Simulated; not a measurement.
Input structure:

```yaml
crystal:
  lattice:
    - [9.31407, 0.00000, 0.00000]
    - [0.00000, 3.31895, 0.00000]
    - [-3.87070, 0.00000, 6.68093]
  atoms:
    - { symbol: As, position: [0.85575, 0.00000, 0.46564] }
    - { symbol: As, position: [0.14425, 0.00000, 0.53436] }
    - { symbol: Ge, position: [0.89628, 0.50000, 0.10439] }
    - { symbol: Ge, position: [0.10372, 0.50000, 0.89561] }
    - { symbol: W, position: [0.65431, 0.50000, 0.19988] }
    - { symbol: W, position: [0.34569, 0.50000, 0.80012] }
    - { symbol: As, position: [0.35575, 0.50000, 0.46564] }
    - { symbol: As, position: [0.64425, 0.50000, 0.53436] }
    - { symbol: Ge, position: [0.39628, 0.00000, 0.10439] }
    - { symbol: Ge, position: [0.60372, 0.00000, 0.89561] }
    - { symbol: W, position: [0.15431, 0.00000, 0.19988] }
    - { symbol: W, position: [0.84569, 0.00000, 0.80012] }
```

> Say what kind of structure these coordinates give.

Formula: GeAsW. The atoms follow space group C2/m (No. 12); the Bravais lattice is base-centred monoclinic. Content of the cell: 4 Ge, 4 As, 4 W (Z = 4). Each As atom has three W and one As (2.57 to 2.63 Å to W, 2.46 Å to As) around it. Each Ge atom is coordinated by five W at 2.70 to 2.72 Å. W is linked to five Ge and three As (2.70 to 2.72 Å to Ge, 2.57 to 2.63 Å to As). Not all metal-metal contacts are counted. The bonds build a three-dimensional framework.

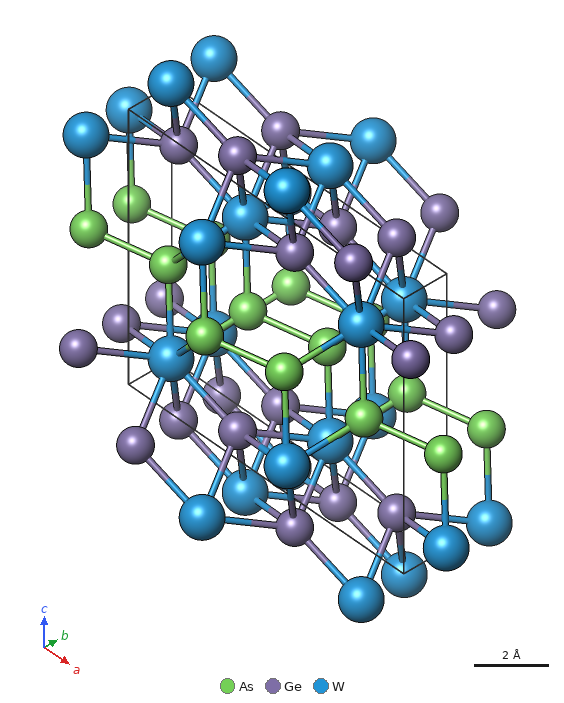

The image is a ball-and-stick drawing of a crystal, viewed slightly off an axis. The edges of the conventional unit cell are marked. The bonded neighbours beyond the faces are included. Colours: germanium purple, arsenic green, tungsten blue.

The structure comes from a structure listed in the Materials Project. Earlier steps of the study may have refined or changed the cell and positions. It was run through an electronic-structure code as a DFT input.

At this level of theory the cell isn't at rest (stretched, at -6 GPa), so its distances can differ from those at equilibrium, the more so the softer the solid.

Cost: the PBEsol single point behind this (6 atoms in its input) took 9.7 s of wall time on 4 threads of AMD EPYC 9R45 (Zen 5), with a peak memory of 1.5 GiB. Command: `dft run input.yaml --threads 4 --pin off --max-ram 8192MiB --backend cpu --events-out ev --progress --plain --runs-dir out`. The host was shared with other jobs. The program was a development build.
